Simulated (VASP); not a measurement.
# Neighbours in ScAs, shell by shell

ScAs, cubic, space group Fm3̄m (No. 225), with a = 5.433 Å. This is the relaxed structure, by vdW-DF in VASP.

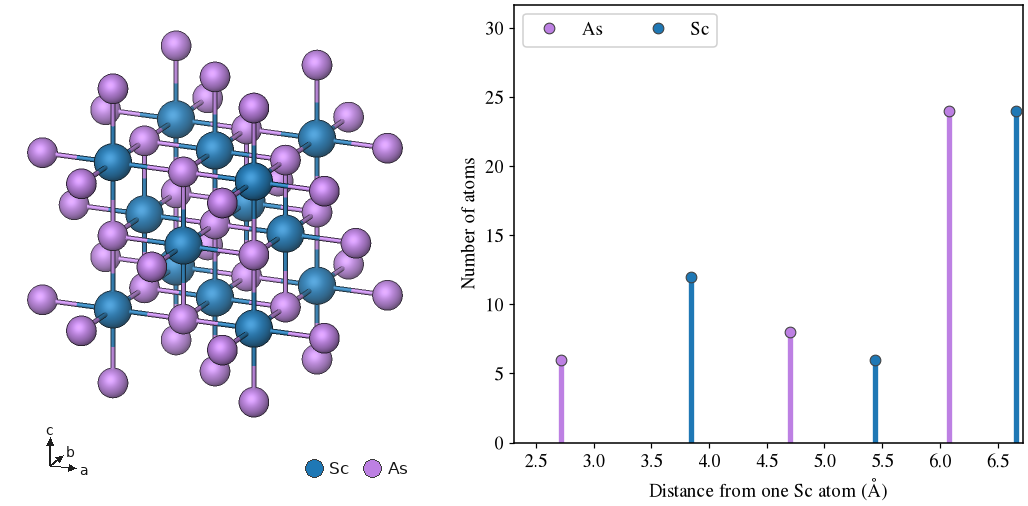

Counting outward from one Sc, the atoms come in shells: 6 As at 2.72 Å, 12 Sc at 3.84 Å, 8 As at 4.71 Å and 6 Sc at 5.43 Å. A pair distribution function has its peaks at these distances, each broadened by the atoms' motion. The nearest other Sc atoms lie 3.84 Å away, 1.41 times as far as the first shell.

| distance (Å) | element | atoms |
| --- | --- | --- |
| 2.717 | As | 6 |
| 3.842 | Sc | 12 |
| 4.705 | As | 8 |
| 5.433 | Sc | 6 |
| 6.075 | As | 24 |
| 6.654 | Sc | 24 |

The run (VASP, cell relaxation, vdW-DF-cx, ScAs, 2 atoms, k-mesh 10×10×10, cutoff 450 eV) took 68 s on 4 MPI ranks of AMD EPYC 7R13 (Zen 3), shared host.
